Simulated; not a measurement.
## Molecular dynamics of Mg$_{8}$O$_{9}$ (part 1 of 4)

System: Mg$_{8}$O$_{9}$ (defect cell, 17 atoms in the cell).
Method: DFT PBE, scalar-relativistic, plane waves, PAW, PAW set soft_1, spin-polarised.

The structure derives from an entry of the Crystallography Open Database. It belongs to a series of runs on one base structure; here: dynamics from the start.

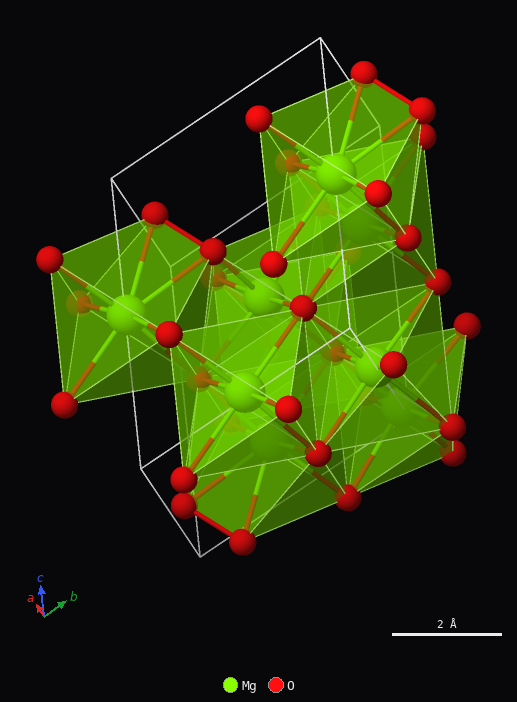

**Figure 1.** The starting structure (polyhedral view of the cell of the calculation, seen at an oblique angle; polyhedra are completed across the faces of the cell). An atom can appear more than once, as a periodic image.

Input file:
```yaml
accuracy: low
crystal:
  lattice:
    - [0.0, 3.899, 3.899]
    - [3.899, 0.0, 3.899]
    - [3.899, 3.899, 0.0]
  atoms:
    - { symbol: Mg, position: [0.01823047, -0.02465251, 0.038475] }
    - { symbol: O, position: [0.24292523, 0.24273493, 0.27104623] }
    - { symbol: Mg, position: [-0.01882689, 0.00448572, 0.53282099] }
    - { symbol: O, position: [0.24291879, 0.2427302, 0.77107665] }
    - { symbol: Mg, position: [-0.01202732, 0.49768178, 0.02600879] }
    - { symbol: O, position: [0.2429537, 0.74269007, 0.27106167] }
    - { symbol: Mg, position: [0.01821976, 0.51011231, 0.50370219] }
    - { symbol: O, position: [0.2429248, 0.74271221, 0.77110177] }
    - { symbol: Mg, position: [0.46760812, -0.02464119, 0.03846518] }
    - { symbol: O, position: [0.74291549, 0.24272266, 0.27104772] }
    - { symbol: Mg, position: [0.49782339, -0.01216665, 0.51614979] }
    - { symbol: O, position: [0.74296625, 0.36459309, 0.64911344] }
    - { symbol: Mg, position: [0.50473004, 0.48094693, 0.0092504] }
    - { symbol: O, position: [0.74288026, 0.74275174, 0.27112144] }
    - { symbol: Mg, position: [0.46761194, 0.51012741, 0.50369556] }
    - { symbol: O, position: [0.74288734, 0.74270547, 0.77109039] }
    - { symbol: O, position: [0.74298414, 0.12076374, -0.10704641] }
magnetization:
  spin_polarized: true
basis:
  ecutwfc: 420.0
kpoints:
  mp_grid: { grid: [2, 2, 2] }
hamiltonian:
  xc: pbe
  pseudopotentials: { kind: paw, paw: { folder: soft_1 } }
scf:
  occupations: { method: fermi_dirac, width: 0.05 }
  lower_state_search: "off"
md:
  timestep: 1.5
  n_steps: 280
  ensemble: nvt_langevin
  temperature: 1500.0
  initial_velocities: maxwell_boltzmann
  seed: 187424
  friction: 0.005
```

Command:
```bash
dft run input.yaml --threads 1 --pin off --max-ram 3072MiB --backend cpu --events-out ev --progress --plain --runs-dir out
```

The program's output:
```
Warning: md: disabling space-group detection — thermal motion breaks the input geometry's symmetry, so no spatial operation reduces the k-mesh or symmetrises the density; time reversal is kept, so that k and −k are solved as one point where they differ and the mesh holds both, and exact exchange and, on two spinor components, a DFT+U term hold to it where the run has them: on two components no moment then forms, and a state that bears one, which a typed moment (crystal.atoms[].spin; refused beside efield: under a hybrid functional) reaches, can lie lower, under hf by electronvolts; crystal.symmetry.detect: false (a key that needs symmetry detection or time reversal refuses this as the deck is read) with time_reversal: false beside it drops time reversal too
Engine: dft, aarch64-unknown-linux-gnu
Pseudopotentials: kind: paw
Pseudopotential: Mg, paw, valence charge 10, recommended cutoff 420 eV (normal), [file]
Pseudopotential: O, paw, valence charge 6, recommended cutoff 420 eV (normal), [file]
Functional definition: PBE
  parameter kappa = 0.804
  parameter beta = 0.06672455060314922
  exchange = pbe_x(kappa = kappa, mu = beta*pi^2/3)
  correlation = pbe_c(beta = beta)
Crystal: 17 atoms, lattice volume = 118.547 Å³
Basis set: ecut = 420 eV, 2277 PW (Γ), exchange–correlation on 80×80×80 points (8 copies of the dense FFT grid, shifted against one another)
Bands: 84, of which v1, the nominal top of the filled ones, is band 67 counted from 1 (66 counted from 0)
Symmetry: 1 space group operations
k-points: 8
Non-local potential: Mg, projectors of the file, l = 0: 3, l = 1: 2, l = 2: 1
Non-local potential: O, projectors of the file, l = 0: 2, l = 1: 2, l = 2: 1
PAW form: soft (Blöchl's): semilocal exchange-correlation on the pseudo side does not see the compensation charge
PAW one-centre angular grid: Mg, 110 points (default); XC on 64 Gauss nodes
PAW one-centre angular grid: O, 110 points (default); XC on 64 Gauss nodes
Initial density: superposition of atomic densities (chi_scale 0.1, normalization cell, long waves kept (reshape's long-wave potential 0.06 eV rms))
Initial wavefunctions: pseudopotential atomic-orbital guess
Functional: x = pbe(κ = 0.804, μ = 0.2195149727645171), c = pbe(β = 0.06672455060314922)
SCF iter   1: F=—  HF=-20506.307401 eV  |F-HF|=—  |Δ(HF+E_count)|=         —  Δρ=5.67e-2 (↑5.67e-2 ↓5.67e-2)  dr2=1.05e1  dr2_m=0.00e0  M=0.000 μB ∫|m|=0.000 μB  β_m=0.30  ethr=3.10e-3  ⟨swp⟩=5.9  Hψ=2833  notcnv=0  defer=12
preconditioner: auto → Resta (q_TF=auto, 2.785 Å⁻¹)  ε∞=3.3  [insulator: Δε(μ)=4.153 eV  Ē_g=18.699 eV  σ=0.050 eV  W_gap=1.00  n_scr=50 (ndim 8)  ℏωp=28.5 eV  f_vac=0.000  D(μ)=0.00/eV (n_scr^D=0)  ε∞_Penn≈3.3]
spin=Collinear: Resta preconditioning applied to the charge; magnetization (m = ρ↑ − ρ↓) channel mixes plain (no charge-response kernel on spin).
SCF iter   2: F=—  HF=-20504.605450 eV  |F-HF|=—  |Δ(HF+E_count)|=    1.70e0  Δρ=3.75e-2 (↑3.75e-2 ↓3.75e-2)  dr2=4.41e0  dr2_m=0.00e0  M=0.000 μB ∫|m|=0.000 μB  β_m=0.55  ethr=3.10e-3  ⟨swp⟩=3.1  Hψ=1080  notcnv=0  defer=77
SCF iter   3: F=—  HF=-20503.966301 eV  |F-HF|=—  |Δ(HF+E_count)|=   6.39e-1  Δρ=8.28e-3 (↑8.28e-3 ↓8.28e-3)  dr2=2.40e-1  dr2_m=0.00e0  M=0.000 μB ∫|m|=0.000 μB  β_m=0.66  ethr=3.10e-3  ⟨swp⟩=3.0  Hψ=1269  notcnv=0  defer=77
SCF iter   4: F=—  HF=-20504.000790 eV  |F-HF|=—  |Δ(HF+E_count)|=   3.45e-2  Δρ=2.15e-3 (↑2.15e-3 ↓2.15e-3)  dr2=1.44e-2  dr2_m=0.00e0  M=0.000 μB ∫|m|=0.000 μB  β_m=0.74  ethr=1.79e-4  ⟨swp⟩=2.8  Hψ=1126  notcnv=0  defer=77
SCF iter   5: F=—  HF=-20504.003681 eV  |F-HF|=—  |Δ(HF+E_count)|=   2.89e-3  Δρ=5.77e-4 (↑5.77e-4 ↓5.77e-4)  dr2=9.61e-4  dr2_m=0.00e0  M=0.000 μB ∫|m|=0.000 μB  β_m=0.79  ethr=1.07e-5  ⟨swp⟩=2.0  Hψ=934  notcnv=0  defer=77
SCF iter   6: F=—  HF=-20504.004024 eV  |F-HF|=—  |Δ(HF+E_count)|=   3.43e-4  Δρ=2.18e-4 (↑2.18e-4 ↓2.18e-4)  dr2=1.46e-4  dr2_m=0.00e0  M=0.000 μB ∫|m|=0.000 μB  β_m=0.77  ethr=7.17e-7  ⟨swp⟩=2.0  Hψ=1015  notcnv=0  defer=77
SCF iter   7: F=—  HF=-20504.004035 eV  |F-HF|=—  |Δ(HF+E_count)|=   1.12e-5  Δρ=5.08e-5 (↑5.08e-5 ↓5.08e-5)  dr2=7.92e-6  dr2_m=0.00e0  M=0.000 μB ∫|m|=0.000 μB  β_m=0.79  ethr=1.09e-7  ⟨swp⟩=2.0  Hψ=857  notcnv=0  defer=77
SCF iter   8: F=—  HF=-20504.004222 eV  |F-HF|=—  |Δ(HF+E_count)|=   1.87e-4  Δρ=1.24e-5 (↑1.24e-5 ↓1.24e-5)  dr2=4.60e-7  dr2_m=0.00e0  M=0.000 μB ∫|m|=0.000 μB  β_m=0.86  ethr=5.91e-9  ⟨swp⟩=2.0  Hψ=923  notcnv=0  defer=77
SCF iter   9: F=-20504.004222 eV  HF=-20504.004222 eV  |F-HF|=2.03e-8  |Δ(HF+E_count)|=   2.79e-7  Δρ=3.82e-6 (↑3.82e-6 ↓3.82e-6)  dr2=5.54e-8  dr2_m=0.00e0  M=0.000 μB ∫|m|=0.000 μB  ethr=7.46e-11  ⟨swp⟩=4.0  Hψ=2191  notcnv=0
SCF 1 converged in 9 iterations: F = -20504.004222 eV  dr2 = 5.54e-8
  greatest PAW one-centre occupation: 1.001 electrons in one spin orbital (limit 2), on the Mg atom at site 0 (counted from 0), in its partial waves of l = 1
md step     0: t =     0.00 fs  T =  1411.8 K  F+E_penalty+E_count = -20504.00422202 eV  E_kin = 3.102240 eV  (9 SCF iters)
Initial density: handed on by an earlier stage of this run
Initial wavefunctions: those handed on with the density
iter 1 solved again at ethr=2.71e-5 eV; its pass at ethr=3.10e-3 eV (dr2=3.63e-2 eV) is discarded
SCF iter   1: F=—  HF=-20503.914615 eV  |F-HF|=—  |Δ(HF+E_count)|=         —  Δρ=3.41e-3 (↑3.41e-3 ↓3.41e-3)  dr2=3.58e-2  dr2_m=0.00e0  M=0.000 μB ∫|m|=0.000 μB  β_m=0.30  ethr=2.71e-5  ⟨swp⟩=2.6  Hψ=2591  notcnv=0
preconditioner: auto → Resta (q_TF=auto, 2.785 Å⁻¹)  ε∞=3.3  [insulator: Δε(μ)=5.866 eV  Ē_g=18.747 eV  σ=0.050 eV  W_gap=1.00  n_scr=50 (ndim 8)  ℏωp=28.5 eV  f_vac=0.000  D(μ)=0.00/eV (n_scr^D=0)  ε∞_Penn≈3.3]
spin=Collinear: Resta preconditioning applied to the charge; magnetization (m = ρ↑ − ρ↓) channel mixes plain (no charge-response kernel on spin).
SCF iter   2: F=—  HF=-20503.908434 eV  |F-HF|=—  |Δ(HF+E_count)|=   6.18e-3  Δρ=2.33e-3 (↑2.33e-3 ↓2.33e-3)  dr2=1.67e-2  dr2_m=0.00e0  M=0.000 μB ∫|m|=0.000 μB  β_m=0.60  ethr=2.67e-5  ⟨swp⟩=1.0  Hψ=672  notcnv=0
SCF iter   3: F=—  HF=-20503.903582 eV  |F-HF|=—  |Δ(HF+E_count)|=   4.85e-3  Δρ=3.84e-4 (↑3.84e-4 ↓3.84e-4)  dr2=4.86e-4  dr2_m=0.00e0  M=0.000 μB ∫|m|=0.000 μB  β_m=0.59  ethr=1.25e-5  ⟨swp⟩=2.0  Hψ=1134  notcnv=0
SCF iter   4: F=—  HF=-20503.903521 eV  |F-HF|=—  |Δ(HF+E_count)|=   6.13e-5  Δρ=1.26e-4 (↑1.26e-4 ↓1.26e-4)  dr2=4.14e-5  dr2_m=0.00e0  M=0.000 μB ∫|m|=0.000 μB  β_m=0.75  ethr=3.63e-7  ⟨swp⟩=2.0  Hψ=949  notcnv=0
SCF iter   5: F=—  HF=-20503.903528 eV  |F-HF|=—  |Δ(HF+E_count)|=   7.21e-6  Δρ=3.10e-5 (↑3.10e-5 ↓3.10e-5)  dr2=2.57e-6  dr2_m=0.00e0  M=0.000 μB ∫|m|=0.000 μB  β_m=0.74  ethr=3.09e-8  ⟨swp⟩=2.0  Hψ=1142  notcnv=0
SCF iter   6: F=—  HF=-20503.903528 eV  |F-HF|=—  |Δ(HF+E_count)|=   9.89e-8  Δρ=8.68e-6 (↑8.68e-6 ↓8.68e-6)  dr2=2.06e-7  dr2_m=0.00e0  M=0.000 μB ∫|m|=0.000 μB  β_m=0.77  ethr=1.92e-9  ⟨swp⟩=2.0  Hψ=952  notcnv=0
SCF iter   7: F=-20503.903528 eV  HF=-20503.903528 eV  |F-HF|=7.99e-9  |Δ(HF+E_count)|=   5.93e-8  Δρ=3.24e-6 (↑3.24e-6 ↓3.24e-6)  dr2=3.09e-8  dr2_m=0.00e0  M=0.000 μB ∫|m|=0.000 μB  ethr=7.46e-11  ⟨swp⟩=4.0  Hψ=2014  notcnv=0
SCF 2 converged in 7 iterations: F = -20503.903528 eV  dr2 = 3.09e-8
  greatest PAW one-centre occupation: 1.001 electrons in one spin orbital (limit 2), on the Mg atom at site 8 (counted from 0), in its partial waves of l = 1
md step     1: t =     1.50 fs  T =  1360.3 K  F+E_penalty+E_count = -20503.90352802 eV  E_kin = 2.989251 eV  (7 SCF iters)
[... from here on the SCF iterations and repeated set-up lines of each step are left out, up to the last step ...]
md step     2: t =     3.00 fs  T =  1252.6 K  F+E_penalty+E_count = -20503.62451839 eV  E_kin = 2.752521 eV  (7 SCF iters)
md step     3: t =     4.50 fs  T =  1108.5 K  F+E_penalty+E_count = -20503.21044307 eV  E_kin = 2.435733 eV  (7 SCF iters)
md step     4: t =     6.00 fs  T =   826.5 K  F+E_penalty+E_count = -20502.73528785 eV  E_kin = 1.816188 eV  (7 SCF iters)
md step     5: t =     7.50 fs  T =   653.4 K  F+E_penalty+E_count = -20502.27968496 eV  E_kin = 1.435794 eV  (6 SCF iters)
md step     6: t =     9.00 fs  T =   509.2 K  F+E_penalty+E_count = -20501.88930546 eV  E_kin = 1.118839 eV  (7 SCF iters)
md step     7: t =    10.50 fs  T =   393.6 K  F+E_penalty+E_count = -20501.60726867 eV  E_kin = 0.864969 eV  (7 SCF iters)
md step     8: t =    12.00 fs  T =   270.7 K  F+E_penalty+E_count = -20501.46378935 eV  E_kin = 0.594869 eV  (6 SCF iters)
md step     9: t =    13.50 fs  T =   283.5 K  F+E_penalty+E_count = -20501.47554601 eV  E_kin = 0.623016 eV  (6 SCF iters)
md step    10: t =    15.00 fs  T =   374.0 K  F+E_penalty+E_count = -20501.62990356 eV  E_kin = 0.821943 eV  (6 SCF iters)
md step    11: t =    16.50 fs  T =   582.0 K  F+E_penalty+E_count = -20501.89461724 eV  E_kin = 1.278837 eV  (6 SCF iters)
md step    12: t =    18.00 fs  T =   696.3 K  F+E_penalty+E_count = -20502.19506924 eV  E_kin = 1.530171 eV  (7 SCF iters)
md step    13: t =    19.50 fs  T =   827.5 K  F+E_penalty+E_count = -20502.45396927 eV  E_kin = 1.818262 eV  (7 SCF iters)
md step    14: t =    21.00 fs  T =   871.0 K  F+E_penalty+E_count = -20502.62661199 eV  E_kin = 1.913881 eV  (7 SCF iters)
md step    15: t =    22.50 fs  T =   898.6 K  F+E_penalty+E_count = -20502.70545414 eV  E_kin = 1.974691 eV  (7 SCF iters)
md step    16: t =    24.00 fs  T =   867.9 K  F+E_penalty+E_count = -20502.68821646 eV  E_kin = 1.907047 eV  (7 SCF iters)
md step    17: t =    25.50 fs  T =   832.6 K  F+E_penalty+E_count = -20502.59582349 eV  E_kin = 1.829555 eV  (6 SCF iters)
md step    18: t =    27.00 fs  T =   776.5 K  F+E_penalty+E_count = -20502.46322123 eV  E_kin = 1.706285 eV  (6 SCF iters)
md step    19: t =    28.50 fs  T =   751.0 K  F+E_penalty+E_count = -20502.30614611 eV  E_kin = 1.650269 eV  (6 SCF iters)
md step    20: t =    30.00 fs  T =   642.9 K  F+E_penalty+E_count = -20502.16467644 eV  E_kin = 1.412777 eV  (7 SCF iters)
md step    21: t =    31.50 fs  T =   681.3 K  F+E_penalty+E_count = -20502.07989726 eV  E_kin = 1.497138 eV  (7 SCF iters)
md step    22: t =    33.00 fs  T =   698.1 K  F+E_penalty+E_count = -20502.07897638 eV  E_kin = 1.533947 eV  (7 SCF iters)
md step    23: t =    34.50 fs  T =   751.0 K  F+E_penalty+E_count = -20502.18275604 eV  E_kin = 1.650332 eV  (6 SCF iters)
md step    24: t =    36.00 fs  T =   845.4 K  F+E_penalty+E_count = -20502.35004315 eV  E_kin = 1.857658 eV  (7 SCF iters)
md step    25: t =    37.50 fs  T =   931.9 K  F+E_penalty+E_count = -20502.53063774 eV  E_kin = 2.047730 eV  (7 SCF iters)
md step    26: t =    39.00 fs  T =   995.8 K  F+E_penalty+E_count = -20502.67890222 eV  E_kin = 2.188156 eV  (7 SCF iters)
md step    27: t =    40.50 fs  T =  1018.2 K  F+E_penalty+E_count = -20502.76981272 eV  E_kin = 2.237490 eV  (7 SCF iters)
md step    28: t =    42.00 fs  T =  1063.5 K  F+E_penalty+E_count = -20502.81262583 eV  E_kin = 2.336979 eV  (7 SCF iters)
md step    29: t =    43.50 fs  T =  1011.0 K  F+E_penalty+E_count = -20502.80894765 eV  E_kin = 2.221522 eV  (7 SCF iters)
md step    30: t =    45.00 fs  T =   974.6 K  F+E_penalty+E_count = -20502.73942174 eV  E_kin = 2.141548 eV  (7 SCF iters)
md step    31: t =    46.50 fs  T =   893.3 K  F+E_penalty+E_count = -20502.60989415 eV  E_kin = 1.962894 eV  (7 SCF iters)
md step    32: t =    48.00 fs  T =   826.0 K  F+E_penalty+E_count = -20502.45050844 eV  E_kin = 1.815099 eV  (7 SCF iters)
md step    33: t =    49.50 fs  T =   787.5 K  F+E_penalty+E_count = -20502.29046310 eV  E_kin = 1.730508 eV  (7 SCF iters)
md step    34: t =    51.00 fs  T =   735.1 K  F+E_penalty+E_count = -20502.14752063 eV  E_kin = 1.615418 eV  (7 SCF iters)
md step    35: t =    52.50 fs  T =   647.0 K  F+E_penalty+E_count = -20502.02053926 eV  E_kin = 1.421639 eV  (7 SCF iters)
md step    36: t =    54.00 fs  T =   648.6 K  F+E_penalty+E_count = -20501.91920554 eV  E_kin = 1.425182 eV  (7 SCF iters)
md step    37: t =    55.50 fs  T =   633.9 K  F+E_penalty+E_count = -20501.86215818 eV  E_kin = 1.392844 eV  (7 SCF iters)
md step    38: t =    57.00 fs  T =   697.3 K  F+E_penalty+E_count = -20501.87641890 eV  E_kin = 1.532223 eV  (7 SCF iters)
md step    39: t =    58.50 fs  T =   713.5 K  F+E_penalty+E_count = -20501.97203313 eV  E_kin = 1.567876 eV  (7 SCF iters)
md step    40: t =    60.00 fs  T =   807.0 K  F+E_penalty+E_count = -20502.13821513 eV  E_kin = 1.773384 eV  (7 SCF iters)
md step    41: t =    61.50 fs  T =   956.8 K  F+E_penalty+E_count = -20502.32098948 eV  E_kin = 2.102525 eV  (7 SCF iters)
md step    42: t =    63.00 fs  T =  1042.5 K  F+E_penalty+E_count = -20502.44686174 eV  E_kin = 2.290803 eV  (7 SCF iters)
md step    43: t =    64.50 fs  T =  1007.1 K  F+E_penalty+E_count = -20502.47303636 eV  E_kin = 2.212963 eV  (7 SCF iters)
md step    44: t =    66.00 fs  T =  1009.2 K  F+E_penalty+E_count = -20502.41612567 eV  E_kin = 2.217730 eV  (7 SCF iters)
md step    45: t =    67.50 fs  T =   976.5 K  F+E_penalty+E_count = -20502.30409499 eV  E_kin = 2.145884 eV  (7 SCF iters)
md step    46: t =    69.00 fs  T =   896.3 K  F+E_penalty+E_count = -20502.19173728 eV  E_kin = 1.969635 eV  (7 SCF iters)
md step    47: t =    70.50 fs  T =   858.8 K  F+E_penalty+E_count = -20502.12956716 eV  E_kin = 1.887149 eV  (7 SCF iters)
md step    48: t =    72.00 fs  T =   837.3 K  F+E_penalty+E_count = -20502.12181137 eV  E_kin = 1.839797 eV  (7 SCF iters)
md step    49: t =    73.50 fs  T =   877.0 K  F+E_penalty+E_count = -20502.16570192 eV  E_kin = 1.927073 eV  (7 SCF iters)
md step    50: t =    75.00 fs  T =   954.7 K  F+E_penalty+E_count = -20502.26519274 eV  E_kin = 2.097784 eV  (7 SCF iters)
md step    51: t =    76.50 fs  T =  1013.1 K  F+E_penalty+E_count = -20502.38994099 eV  E_kin = 2.226213 eV  (7 SCF iters)
md step    52: t =    78.00 fs  T =  1049.8 K  F+E_penalty+E_count = -20502.50772962 eV  E_kin = 2.306766 eV  (7 SCF iters)
md step    53: t =    79.50 fs  T =  1129.4 K  F+E_penalty+E_count = -20502.62012376 eV  E_kin = 2.481794 eV  (7 SCF iters)
md step    54: t =    81.00 fs  T =  1180.3 K  F+E_penalty+E_count = -20502.70954535 eV  E_kin = 2.593604 eV  (7 SCF iters)
md step    55: t =    82.50 fs  T =  1205.0 K  F+E_penalty+E_count = -20502.75157788 eV  E_kin = 2.647852 eV  (6 SCF iters)
md step    56: t =    84.00 fs  T =  1177.0 K  F+E_penalty+E_count = -20502.72959603 eV  E_kin = 2.586466 eV  (7 SCF iters)
md step    57: t =    85.50 fs  T =  1177.3 K  F+E_penalty+E_count = -20502.63309131 eV  E_kin = 2.587043 eV  (7 SCF iters)
md step    58: t =    87.00 fs  T =  1180.8 K  F+E_penalty+E_count = -20502.44756051 eV  E_kin = 2.594711 eV  (7 SCF iters)
md step    59: t =    88.50 fs  T =  1082.6 K  F+E_penalty+E_count = -20502.18300386 eV  E_kin = 2.378865 eV  (7 SCF iters)
md step    60: t =    90.00 fs  T =   973.8 K  F+E_penalty+E_count = -20501.90135377 eV  E_kin = 2.139935 eV  (7 SCF iters)
md step    61: t =    91.50 fs  T =   864.4 K  F+E_penalty+E_count = -20501.66300215 eV  E_kin = 1.899403 eV  (7 SCF iters)
md step    62: t =    93.00 fs  T =   813.9 K  F+E_penalty+E_count = -20501.47598837 eV  E_kin = 1.788544 eV  (7 SCF iters)
md step    63: t =    94.50 fs  T =   771.1 K  F+E_penalty+E_count = -20501.33865260 eV  E_kin = 1.694463 eV  (7 SCF iters)
md step    64: t =    96.00 fs  T =   706.1 K  F+E_penalty+E_count = -20501.26126908 eV  E_kin = 1.551628 eV  (7 SCF iters)
md step    65: t =    97.50 fs  T =   692.1 K  F+E_penalty+E_count = -20501.25217571 eV  E_kin = 1.520841 eV  (7 SCF iters)
md step    66: t =    99.00 fs  T =   748.9 K  F+E_penalty+E_count = -20501.32256685 eV  E_kin = 1.645643 eV  (7 SCF iters)
md step    67: t =   100.50 fs  T =   790.9 K  F+E_penalty+E_count = -20501.45208564 eV  E_kin = 1.738028 eV  (7 SCF iters)
md step    68: t =   102.00 fs  T =   883.0 K  F+E_penalty+E_count = -20501.59779183 eV  E_kin = 1.940354 eV  (7 SCF iters)
md step    69: t =   103.50 fs  T =   935.3 K  F+E_penalty+E_count = -20501.72799441 eV  E_kin = 2.055232 eV  (7 SCF iters)
md step    70: t =   105.00 fs  T =   955.7 K  F+E_penalty+E_count = -20501.84066826 eV  E_kin = 2.100142 eV  (7 SCF iters)
md step    71: t =   106.50 fs  T =   988.5 K  F+E_penalty+E_count = -20501.94265712 eV  E_kin = 2.172042 eV  (6 SCF iters)
md step    72: t =   108.00 fs  T =   982.5 K  F+E_penalty+E_count = -20502.03466493 eV  E_kin = 2.158964 eV  (6 SCF iters)
md step    73: t =   109.50 fs  T =   992.5 K  F+E_penalty+E_count = -20502.10822983 eV  E_kin = 2.180987 eV  (7 SCF iters)
md step    74: t =   111.00 fs  T =  1012.5 K  F+E_penalty+E_count = -20502.14855377 eV  E_kin = 2.224859 eV  (7 SCF iters)
md step    75: t =   112.50 fs  T =   949.6 K  F+E_penalty+E_count = -20502.15159641 eV  E_kin = 2.086604 eV  (7 SCF iters)
md step    76: t =   114.00 fs  T =   947.9 K  F+E_penalty+E_count = -20502.12406704 eV  E_kin = 2.082851 eV  (7 SCF iters)
md step    77: t =   115.50 fs  T =   825.1 K  F+E_penalty+E_count = -20502.06972257 eV  E_kin = 1.813127 eV  (7 SCF iters)
md step    78: t =   117.00 fs  T =   830.8 K  F+E_penalty+E_count = -20502.01177932 eV  E_kin = 1.825537 eV  (7 SCF iters)
md step    79: t =   118.50 fs  T =   861.7 K  F+E_penalty+E_count = -20501.96427325 eV  E_kin = 1.893619 eV  (7 SCF iters)
md step    80: t =   120.00 fs  T =   826.4 K  F+E_penalty+E_count = -20501.92791051 eV  E_kin = 1.816036 eV  (7 SCF iters)
md step    81: t =   121.50 fs  T =   895.1 K  F+E_penalty+E_count = -20501.90659173 eV  E_kin = 1.966944 eV  (7 SCF iters)
md step    82: t =   123.00 fs  T =   875.7 K  F+E_penalty+E_count = -20501.90844037 eV  E_kin = 1.924204 eV  (7 SCF iters)
md step    83: t =   124.50 fs  T =   951.7 K  F+E_penalty+E_count = -20501.92924063 eV  E_kin = 2.091201 eV  (7 SCF iters)
md step    84: t =   126.00 fs  T =  1001.1 K  F+E_penalty+E_count = -20501.94123000 eV  E_kin = 2.199865 eV  (7 SCF iters)
```

Run time: the PBE dynamics run behind this (17 atoms in its input) took 19 min (wall time) on one thread of Arm Neoverse V1, with a peak memory of 0.42 GiB. The host was shared, so the time is rough. The program was a development build.
